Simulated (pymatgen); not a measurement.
# BaF₂ in two crystal structures

BaF₂ is shown here in two structures: hexagonal P6₃/mmc with a = 4.455 Å and c = 6.217 Å, and orthorhombic Pnma with a = 6.714 Å, b = 4.053 Å and c = 7.979 Å; both cells were computed by DFT. Both patterns are computed, not measured: kinematic X-ray intensities for Mo Kα radiation (0.7107 Å) from 1° to 25°, with B factors of 0.6 to 0.9 Å² and neutral spherical atoms. Lines under 2 % of the strongest are left out.

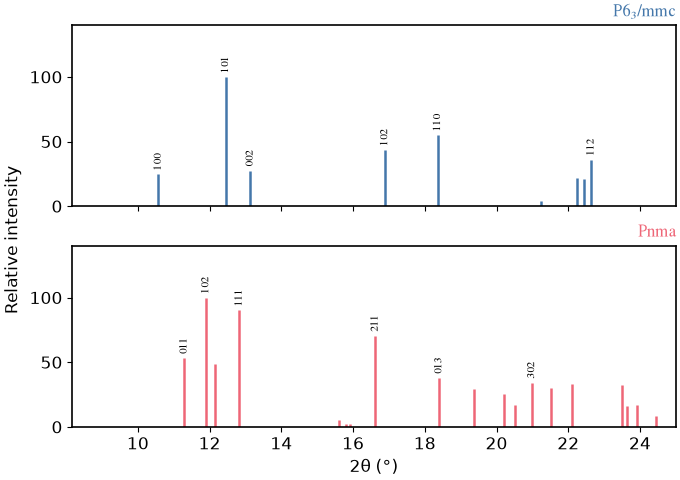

A line at 11.29° (53 %) points to Pnma: P6₃/mmc has none within 0.6° of it. The P6₃/mmc form takes 17.8 Å³ an atom, the Pnma form 18.1 Å³. The simulation doesn't tell which of the two is stable.

Measured cost of the runs behind these results (pymatgen, X-ray powder pattern, BaF2): 2 runs, 1.2 to 1.3 s each, on 1 thread of Arm Neoverse V2, shared host.
